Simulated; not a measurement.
# MnI2: the cost of one run

Program: an electronic-structure code. Level of theory: DFT PBE, scalar-relativistic, plane waves, PAW. These are calculated values, not measurements.

The COD entry's cell or inner coordinates are ideal or old and differ from later refinements, so a difference from it is no clean test against experiment.

2 further runs of the same task are left out: 2 set aside as unsound or not needed.

### 1 Starting point

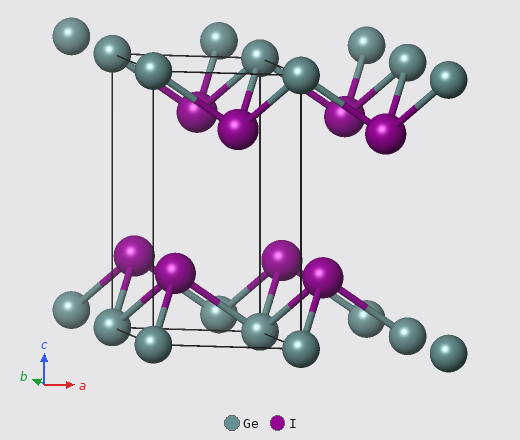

Start, viewed slightly off an axis; germanium teal, iodine purple. 2×2×1 cells are drawn. Atoms on the faces are drawn again on the opposite ones.

Structure file:

```xyz
3
Lattice="4.3029 0.0000 0.0000 -2.1514 3.7264 0.0000 0.0000 0.0000 7.7812" Properties=species:S:1:pos:R:3 pbc="T T T"
Ge    0.0000    0.0000    0.0000
I     0.0000    2.4843    1.7426
I     2.1514    1.2421    6.0386
```

It is the result of an earlier relaxation at this level (volume 41.59 Å³/atom; gap on the mesh: 2.02 eV).

### 2 Swap Ge → Mn

The start of MnI2: fractional positions of relaxed GeI2, cell scaled by 1.032, a guess from tabulated radii. Atoms that may carry a moment start with parallel spins.

### 3 A first look at the start (MnI2)

Input file input.yaml:

```yaml
crystal:
  lattice:
    - [4.4405957055, 0.0, 0.0]
    - [-2.2202978528, 3.8456686889, 0.0]
    - [0.0, 0.0, 8.03026255]
  atoms:
    - { symbol: Mn, position: [0.0, 0.0, 0.0], spin: 4.0 }
    - { symbol: I, position: [0.3333333333, 0.6666666667, 0.2239533257] }
    - { symbol: I, position: [0.6666666667, 0.3333333333, 0.7760466743] }
basis:
  ecutwfc: 420
kpoints:
  mp_grid: { grid: [6, 6, 2] }
hamiltonian:
  xc: pbe
scf:
  occupations: { method: gaussian, width: 0.1 }
  lower_state_search: "off"
output:
  forces: true
  stress: true
  eigenvalues: true
  populations: true
magnetization:
  spin_polarized: true
```

**Question.** How long does this run take on 1 thread of an x86-64 CPU, shared host, and how much memory does it need?

About 5.5 s, with a peak of 0.5 GiB.
